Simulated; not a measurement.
# The self-interstitial O_i (6-fold void) in Na2MoO4 (Fd-3m) at charge −2, part 2 of 2

How does the lattice of Na2MoO4 (Fd-3m) respond to O_i (6-fold void) at charge −2, and which states lie at the filling edge? The model is a cell of 56 host atoms with 1 O put in.

Plane-wave PAW DFT, PBEsol; relaxation and single points of a defect supercell at fixed charge in a uniform background.

So far: The starting structure; Relaxing the atoms, PBEsol.

### Step 2. Relaxing the atoms, PBEsol (continued)

Level of this step: plane-wave PAW DFT, PBEsol; relaxation of all atoms of a defect supercell at fixed charge in a uniform background.

Relaxation path:

```
step  energy less that of the first step (eV)  largest force component (eV/Å)
   1                                   0.0000                          7.0946
   2                                  -4.5870                          3.9417
   3                                  -6.1452                          1.9885
   4                                  -6.5610                          0.4652
   5                                  -6.6895                          0.3578
   6                                  -6.7933                          0.1656
   7                                  -6.8004                          0.2356
   8                                  -6.8148                          0.0261
   9                                  -6.8197                          0.0485
  10                                  -6.8210                          0.0386
  11                                  -6.8399                          0.1620
  12                                  -6.8151                          0.3633
  13                                  -6.8468                          0.0579
  14                                  -6.8477                          0.0110
  15                                  -6.8477                          0.0110
```

Relaxation step 12 was tried and not accepted.

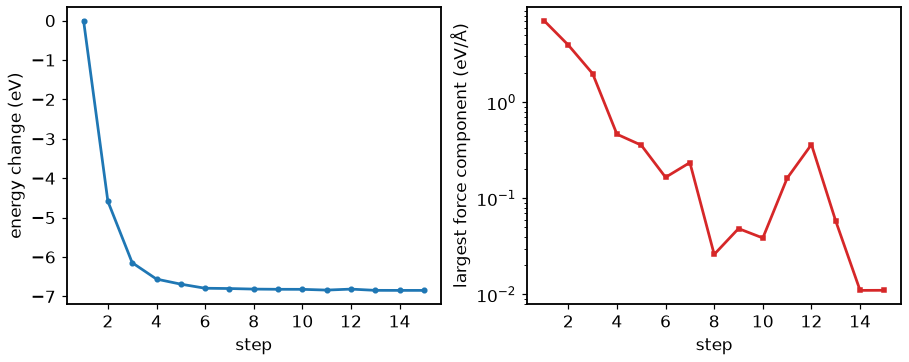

Energy and largest force along the relaxation.

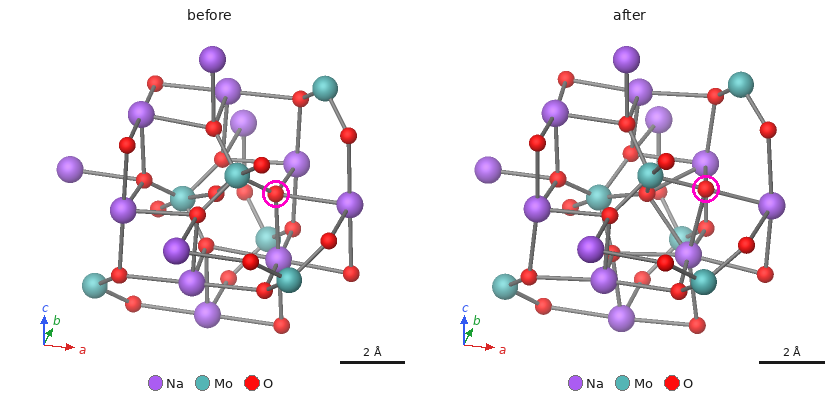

Before and after: the atoms that start within 5 Å of the centre. O36, which moves most, is ringed if it is among them.

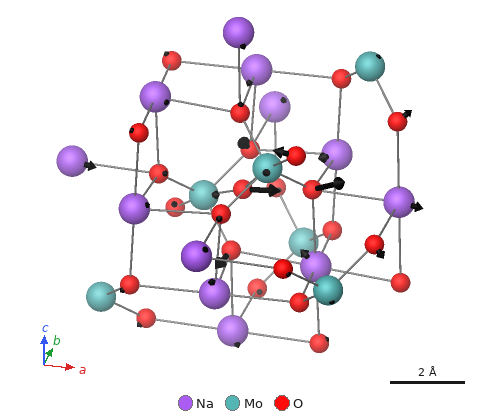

Displacements in the relaxation from the typed sites near the centre, exaggerated, the mean shift taken out; the longest in the cell stands for 0.86 Å.

The atoms that moved most (Å, from the sites as typed, ahead of the random displacement, the mean shift of all atoms taken out):

| atom | dx | dy | dz | length |
| --- | --- | --- | --- | --- |
| O36 | 0.611 | -0.428 | 0.433 | 0.863 |
| O57 | 0.499 | 0.293 | -0.105 | 0.588 |
| Na11 | -0.347 | 0.179 | -0.180 | 0.430 |
| O54 | -0.225 | 0.036 | -0.328 | 0.400 |
| O26 | -0.218 | 0.317 | -0.037 | 0.386 |
| O39 | -0.277 | -0.085 | 0.086 | 0.303 |
| Na16 | 0.211 | 0.061 | -0.067 | 0.229 |
| Na8 | -0.130 | -0.179 | 0.030 | 0.224 |

The largest force component ends at 0.0110 eV/Å, within the tolerance of 0.02 eV/Å. The energy fell by 6.85 eV, counted from the randomly displaced start.

Neighbours of O57 at the end:

| atom | distance (Å) |
| --- | --- |
| Mo20 | 1.957 |
| Mo22 | 2.040 |
| Na4 | 2.327 |
| Na8 | 2.328 |
| O36 | 2.388 |
| O54 | 2.419 |
| O26 | 2.421 |
| O49 | 2.646 |
| O30 | 2.650 |

### Step 3. Single point

Defect states can disperse in a cell of this size, so the energy is taken again at a 2×2×2 shifted mesh, on the relaxed structure. This run also reports how far each state near the gap is spread.

The sampling is now a 2×2×2 shifted mesh.

Contents of qm2.point/input.yaml:

```yaml
crystal:
  checkpoint: "../qm2.relax.run"
  host: checkpoint
total_charge: -2
basis:
  ecutwfc: 420
  xc_grid: 2
hamiltonian:
  xc: pbesol
kpoints:
  mp_grid: { grid: [2, 2, 2], shift: [0.5, 0.5, 0.5] }
scf:
  occupations: { method: fermi_dirac, width: 0.01 }
  max_iter: 100
output:
  forces: true
  eigenvalues: true
  charged_corrections:
    epsilon: 2.94
    static_epsilon: 6.43
    defect_position: [0.397476, 0.625, 0.352524]
  eigenstates: { localisation: true }
  populations: true
checkpoint:
  read: "../qm2.relax.run"
  write: "../qm2.point.run"
  compress: false
  write_wavefunctions: false
  write_every: 100000
```

Command:

```bash
> dft run input.yaml --threads 4 --pin off --max-ram 7536MiB --backend cpu --events-out ev --progress --plain --runs-dir out
```

Numbers of over 12 decimals in the logs are rounded to 6 here.

Output:

```text
[...]
crystal.checkpoint: the structure is that of <dir>, a `relax` run, at its step 15: its result, under pbesol at a charge of -2 e; 57 atoms read, 0 with a starting moment; crystal.structure_sha256 for this input is
[...]
Crystal: 57 atoms, lattice volume = 750.032 Å³
Basis set: ecut = 420 eV, 14771 PW (Γ), exchange–correlation on 128×128×128 points (8 copies of the dense FFT grid, shifted against one another)
Bands: 285, of which v1, the nominal top of the filled ones, is band 228 counted from 1 (227 counted from 0)
Symmetry: 1 space group operations
[...]
k-points: 4 of 8 (time reversal used)
[...]
SCF iter   5: F=-81318.904722 eV  HF=-81318.904722 eV  |F-HF|=3.10e-8  |Δ(HF+E_count)|=   6.07e-8  Δρ=3.15e-6  dr2=9.00e-8  ethr=2.19e-11  ⟨swp⟩=3.2  Hψ=2989  notcnv=0
SCF 1 converged in 5 iterations: F = -81318.904722 eV  dr2 = 9.00e-8
[...]
SCF converged after 5 iterations
Free energy (F): -81318.904722 eV
[...]
Internal energy: -81318.904722 eV  (E = F + TS)
E sigma→0 (E₀):  -81318.904722 eV
Fermi energy:    7.328445 eV
[...]
--- Forces (eV/Å), atoms counted from 1 ---
  atom   1  Na    -0.00013175    -0.00104449    -0.00036538
  atom   2  Na     0.00000828    -0.00159085    -0.00073605
  [... 1 atom left out ...]
  atom   4  Na     0.00015603    -0.00174818     0.00090525
  [... 15 atoms left out ...]
  atom  20  Mo     0.01200865    -0.00221443     0.01296095
  [... 1 atom left out ...]
  atom  22  Mo     0.00948699    -0.01484620     0.00507427
  [... 3 atoms left out ...]
  atom  26  O     -0.00776737     0.00489879     0.00878190
  [... 3 atoms left out ...]
  atom  30  O      0.00022172     0.00160109    -0.00023435
  [... 5 atoms left out ...]
  atom  36  O     -0.00548991    -0.00031680     0.00018279
  [... 5 atoms left out ...]
  atom  42  O      0.00504767     0.00357816    -0.00076063
  [... 6 atoms left out ...]
  atom  49  O     -0.00468663    -0.00226539    -0.00488488
  [... 4 atoms left out ...]
  atom  54  O     -0.00487967    -0.00374704    -0.00310628
  [... 2 atoms left out ...]
  atom  57  O     -0.00595054     0.01019388    -0.00820706
  max |Σ_I F_I| component: 2.17e-4 eV/Å
--- Charged-cell corrections in eV (Makov–Payne, q = -2.000 e, ε = 2.940 of the electrons, 6.430 with the ions) ---
[...]
E_corr1          = +3.059000  (monopole, q²α_M/2εL)
  F Makov-Payne    = n/a  (the rows are of the electrons' constant alone; dft place-levels tells what screens the charge)
[...]
--- Band table (eV) ---
[...]
[... further k-points left out ...]
--- Löwdin populations: 57 sites ---
  site symbol       q [e]
     0     Na      8.2640
     1     Na      8.2673
  [... 1 atom left out ...]
     3     Na      8.2655
  [... 15 atoms left out ...]
    19     Mo     12.4532
  [... 1 atom left out ...]
    21     Mo     12.4357
  [... 3 atoms left out ...]
    25      O      6.7672
  [... 3 atoms left out ...]
    29      O      6.8047
  [... 5 atoms left out ...]
    35      O      6.7670
  [... 5 atoms left out ...]
    41      O      6.7596
  [... 6 atoms left out ...]
    48      O      6.8050
  [... 4 atoms left out ...]
    53      O      6.7667
  [... 2 atoms left out ...]
    56      O      6.8026
  spilling = 0.004860 (of n_electrons = 456.000000)
```

It took 80 s on 4 threads of Arm Neoverse N1, shared host; peak memory 3.9 GiB.

Reading the cycles: dr2 is the Hartree energy of the density residual (eV), the measure of convergence; HF is the Harris–Foulkes estimate of the energy, which meets the free energy F at convergence.

Under PBEsol at a 2×2×2 shifted mesh the largest force component on this structure is 0.01 eV/Å.

States next to the filling edge at the first k-point, on the run's own zero (eigenstates.tsv). The participation number counts the atoms that a state is spread over, of 57; bands count from 0.

```csv
spin,band,energy (eV),occupation,participation,largest share on,share
both,222,4.845,2.00,6.3,O36,0.32
both,223,4.889,2.00,6.4,O39,0.27
both,224,5.047,2.00,4.4,O39,0.39
both,225,5.409,2.00,6.0,O57,0.28
both,226,5.946,2.00,3.7,O36,0.43
both,227,6.038,2.00,4.1,O57,0.45
both,228,8.619,0.00,12.3,Mo19,0.19
both,229,8.627,0.00,13.8,Mo17,0.15
both,230,8.653,0.00,13.6,Mo19,0.16
both,231,8.685,0.00,12.5,Mo23,0.21
both,232,8.719,0.00,15.5,Mo21,0.16
```

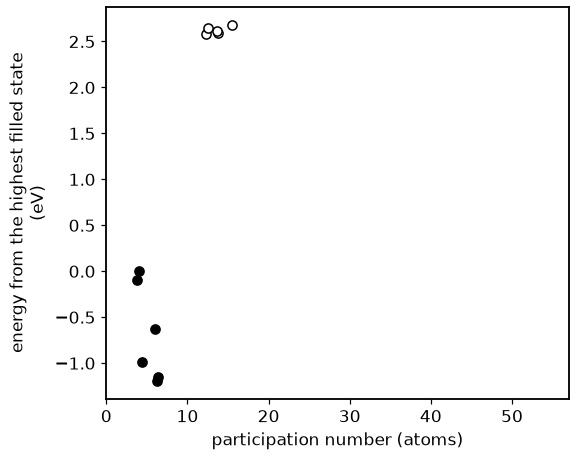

States next to the filling edge at the first k-point: energy against spread. Filled marks are occupied, open marks empty.

Under PBEsol at the first k-point of a 2×2×2 shifted mesh, the highest filled state is spread over 4 of 57 atoms, and the lowest empty one, 2.58 eV above it, is spread over 12 of 57 atoms.

Löwdin populations of the atoms near the centre, and their excess over far atoms of the same element, which can also hold differences between inequivalent host sites (the log counts sites from 0):

| atom | distance from the centre (Å) | electrons | excess |
| --- | --- | --- | --- |
| O57 | 0.59 | 6.803 | 0.100 |
| Mo22 | 1.86 | 12.436 | -0.008 |
| Mo20 | 1.87 | 12.453 | 0.010 |
| O49 | 2.27 | 6.805 | 0.103 |
| O42 | 2.31 | 6.760 | 0.057 |
| O54 | 2.36 | 6.767 | 0.064 |
| O30 | 2.45 | 6.805 | 0.102 |
| O26 | 2.54 | 6.767 | 0.065 |

### Step 4. A twin run

The first relaxation is repeated from another random start, with a change in its input.

Contents of qm2.try0/input.yaml:

```yaml
crystal:
  lattice:
    - [9.08573038, 0.0, 0.0]
    - [0.0, 9.08573038, 0.0]
    - [0.0, 0.0, 9.08573038]
  atoms:
    - { symbol: Na, position: [0.125, 0.125, 0.125] }
    - { symbol: Na, position: [0.125, 0.625, 0.625] }
[... 1 atom line left out ...]
    - { symbol: Na, position: [0.625, 0.625, 0.125] }
[... 3 atom lines left out ...]
    - { symbol: Na, position: [0.625, 0.875, 0.375] }
    - { symbol: Na, position: [0.375, 0.375, 0.125] }
[... 10 atom lines left out ...]
    - { symbol: Mo, position: [0.5, 0.5, 0.5] }
[... 1 atom line left out ...]
    - { symbol: Mo, position: [0.25, 0.75, 0.25] }
[... 3 atom lines left out ...]
    - { symbol: O, position: [0.36275759, 0.86275759, 0.36275759] }
[... 3 atom lines left out ...]
    - { symbol: O, position: [0.38724241, 0.61275759, 0.61275759] }
[... 5 atom lines left out ...]
    - { symbol: O, position: [0.61275759, 0.61275759, 0.38724241] }
[... 5 atom lines left out ...]
    - { symbol: O, position: [0.13724241, 0.63724241, 0.36275759] }
[... 6 atom lines left out ...]
    - { symbol: O, position: [0.38724241, 0.38724241, 0.38724241] }
[... 4 atom lines left out ...]
    - { symbol: O, position: [0.36275759, 0.63724241, 0.13724241] }
[... 2 atom lines left out ...]
    - { symbol: O, position: [0.397476, 0.625, 0.352524] }
  host:
    repeats: [1, 1, 1]
    atoms:
      - { symbol: Na, position: [0.125, 0.125, 0.125] }
      - { symbol: Na, position: [0.125, 0.625, 0.625] }
      # ... 54 more atoms of the perfect host
total_charge: -2
basis:
  ecutwfc: 420
  xc_grid: 2
hamiltonian:
  xc: pbesol
kpoints:
  mp_grid: { grid: [1, 1, 1], shift: [0.25, 0.25, 0.25] }
scf:
  occupations: { method: fixed }
  max_iter: 100
output:
  forces: true
  charged_corrections:
    epsilon: 2.94
    static_epsilon: 6.43
    defect_position: [0.397476, 0.625, 0.352524]
relax:
  f_tol: 0.02
  max_steps: 40
  random_displacement: { amplitude: 0.2, seed: 7991 }
```

Output:

```text
[...]
Crystal: 57 atoms, lattice volume = 750.032 Å³
Basis set: ecut = 420 eV, 14771 PW (Γ), exchange–correlation on 128×128×128 points (8 copies of the dense FFT grid, shifted against one another)
Bands: 285, of which v1, the nominal top of the filled ones, is band 228 counted from 1 (227 counted from 0)
Symmetry: 1 space group operations
k-points: 1
[...]
SCF iter   1: F=—  HF=-81301.298253 eV  |F-HF|=—  |Δ(HF+E_count)|=         —  Δρ=2.94e-2  dr2=8.60e0  ethr=1.77e-3  ⟨swp⟩=5.0  Hψ=832  notcnv=0  defer=55
[...]
SCF iter  19: F=-81299.560899 eV  HF=-81299.560900 eV  |F-HF|=9.91e-7  |Δ(HF+E_count)|=   1.09e-7  Δρ=1.24e-5  dr2=1.66e-6  ethr=2.19e-9  ⟨swp⟩=2.0  Hψ=721  notcnv=0
SCF 1 converged in 19 iterations: F = -81299.560899 eV  dr2 = 1.66e-6
[...]
relax step   1: F+E_penalty+E_count = -81299.56089912 eV  Δ(F+E_penalty+E_count) = +0.000e0 eV  max|allowed force component| = 1.587e1 eV/Å  Δτ_max = 0.0000 Å  (19 SCF iters, dr2 threshold 1.00e-5 eV, accepted)
[...]
relax step   2: F+E_penalty+E_count = -81312.68459786 eV  Δ(F+E_penalty+E_count) = -1.312e1 eV  max|allowed force component| = 5.869e0 eV/Å  Δτ_max = 0.1947 Å  (9 SCF iters, dr2 threshold 1.00e-4 eV, accepted)
[...]
relax step   5: F+E_penalty+E_count = -81318.70485557 eV  Δ(F+E_penalty+E_count) = -3.995e-1 eV  max|allowed force component| = 3.523e-1 eV/Å  Δτ_max = 0.2000 Å  (7 SCF iters, dr2 threshold 1.00e-4 eV, accepted)
[...]
relax step  10: F+E_penalty+E_count = -81318.90703477 eV  Δ(F+E_penalty+E_count) = -1.733e-3 eV  max|allowed force component| = 2.158e-2 eV/Å  Δτ_max = 0.0266 Å  (9 SCF iters, accepted)
[...]
relax step  11: F+E_penalty+E_count = -81318.90723330 eV  Δ(F+E_penalty+E_count) = -1.985e-4 eV  max|allowed force component| = 3.712e-3 eV/Å  Δτ_max = 0.0105 Å  (8 SCF iters, accepted)
NSCF: frozen V_eff on 1 k-points
[...]
SCF converged after 8 iterations
Free energy (F): -81318.907233 eV
[...]
Internal energy: -81318.907233 eV  (E = F + TS)
E sigma→0 (E₀):  -81318.907233 eV
Fermi energy:    6.042102 eV
[...]
--- Forces (eV/Å), atoms counted from 1 ---
  atom   1  Na    -0.00000245    -0.00016812    -0.00033056
  atom   2  Na     0.00049995    -0.00036624    -0.00012187
  [... 1 atom left out ...]
  atom   4  Na     0.00221202    -0.00029836     0.00038107
  [... 15 atoms left out ...]
  atom  20  Mo    -0.00133085    -0.00061339     0.00164130
  [... 1 atom left out ...]
  atom  22  Mo    -0.00165493     0.00208073    -0.00140776
  [... 3 atoms left out ...]
  atom  26  O     -0.00024062     0.00101059     0.00062849
  [... 3 atoms left out ...]
  atom  30  O      0.00070693     0.00037628    -0.00016479
  [... 5 atoms left out ...]
  atom  36  O      0.00371249     0.00076654     0.00161114
  [... 5 atoms left out ...]
  atom  42  O      0.00024397    -0.00141832     0.00141008
  [... 6 atoms left out ...]
  atom  49  O     -0.00040470    -0.00089306     0.00040184
  [... 4 atoms left out ...]
  atom  54  O      0.00082305    -0.00117841    -0.00044759
  [... 2 atoms left out ...]
  atom  57  O     -0.00288168     0.00319420    -0.00362006
  max |Σ_I F_I| component: 1.27e-4 eV/Å
--- Charged-cell corrections in eV (Makov–Payne, q = -2.000 e, ε = 6.430) ---
[...]
E_corr1          = +1.398672  (monopole, q²α_M/2εL)
[...]
--- Band table (eV) ---
[...]
--- Relaxed structure (11 steps of the walk, 11 accepted, 0 SCFs on fresh bases) ---
  F+E_penalty+E_count = -81318.90723330 eV   max|allowed force component| = 3.712e-3 eV/Å
  atoms:
    - { symbol: Na, position: [0.124286, 0.123917, 0.130161] }
    - { symbol: Na, position: [0.123834, 0.629858, 0.615328] }
    [... 1 atom left out ...]
    - { symbol: Na, position: [0.604144, 0.629667, 0.137195] }
[...]
- { symbol: Mo, position: [0.492987, 0.506548, 0.483808] }
    [... 1 atom left out ...]
    - { symbol: Mo, position: [0.257656, 0.742082, 0.250890] }
[...]
- { symbol: O, position: [0.361864, 0.873485, 0.360316] }
[...]
- { symbol: O, position: [0.382230, 0.617136, 0.604282] }
[...]
- { symbol: O, position: [0.646378, 0.610351, 0.409660] }
    [... 5 atoms left out ...]
    - { symbol: O, position: [0.125904, 0.638095, 0.360299] }
    [... 6 atoms left out ...]
    - { symbol: O, position: [0.389693, 0.352752, 0.409848] }
    [... 4 atoms left out ...]
    - { symbol: O, position: [0.314365, 0.686375, 0.068048] }
    [... 2 atoms left out ...]
    - { symbol: O, position: [0.406325, 0.592627, 0.295669] }
```

Run time: 3 min. Hardware: 4 threads; peak memory 1.4 GiB.

The change under test: another random start. Keys that steer the run, such as step limits, occupations and the start, can differ too, as the input shows.

The steps of the relaxation:

```
step  energy less that of the first step (eV)  largest force component (eV/Å)
   1                                   0.0000                         15.8670
   2                                 -13.1237                          5.8694
   3                                 -17.1759                          2.1894
   4                                 -18.7445                          0.9136
   5                                 -19.1440                          0.3523
   6                                 -19.2617                          0.2506
   7                                 -19.2912                          0.2777
   8                                 -19.3292                          0.1503
   9                                 -19.3444                          0.0542
  10                                 -19.3461                          0.0216
  11                                 -19.3463                          0.0037
```

The atoms that moved most (Å, from the sites as typed, ahead of the random displacement, the mean shift of all atoms taken out):

```csv
atom,dx,dy,dz,length
O54,-0.423,0.436,-0.611,0.862
O57,0.097,-0.304,-0.499,0.592
Na6,0.181,-0.177,0.346,0.429
O49,0.039,-0.323,0.223,0.395
O36,0.322,-0.032,0.222,0.392
O46,-0.085,0.086,0.277,0.303
Na14,0.063,-0.064,-0.210,0.229
Na4,-0.173,0.032,0.129,0.218
```

With the change (another random start) the relaxation ends 0.000 eV below the first, level with it.

### Step 5. Results

- charge: −2
- total moment: none, the run has no spin polarisation
- energy gained in the first finished relaxation of this state as set up: 6.85 eV, from the start as set up
- largest displacement from the places given at the start: 0.86 Å
- neighbours of O57: Mo 1.96, Mo 2.04, Na 2.33, Na 2.33, O 2.39, O 2.42, O 2.42 Å
- highest filled state at the first k-point: spread over 4 of 57 atoms
- lowest empty state at the first k-point: 2.58 eV above it, spread over 12 of 57 atoms

In words: At charge −2 the cell relaxes by 6.85 eV from its start (a figure that depends in part on that start) in its first finished relaxation; after the last one (PBEsol) atoms stand up to 0.86 Å from the places given at the start; at the first k-point the highest filled state is spread over 4 of 57 atoms and the lowest empty one lies 2.58 eV above it. The energy fell by 6.848 eV from the randomly displaced start; against the sites as typed, O36 ends farthest off, by 0.86 Å, once the mean shift is taken out. With the change (another random start) the relaxation ends 0.000 eV below the first, level with it. Limits: PBEsol makes the gap too small and tends to spread out bound carriers.

[Logs are printed without paths, hosts, clocks, repeated set-up lines and the standing remarks that a program may print on its own settings, such as how far it seeks lower states.]

[Hosts, paths, dates, database ids (printed as entryN), source tags and the programs' standing remarks are cut or masked in the printed files.]

[A defect's name tells the site on which it was built; relaxed atoms can leave that site.]

[For some hosts the program warned that the k-mesh of the response run may be too coarse for force constants and the static dielectric constant; such warnings are not shown here.]
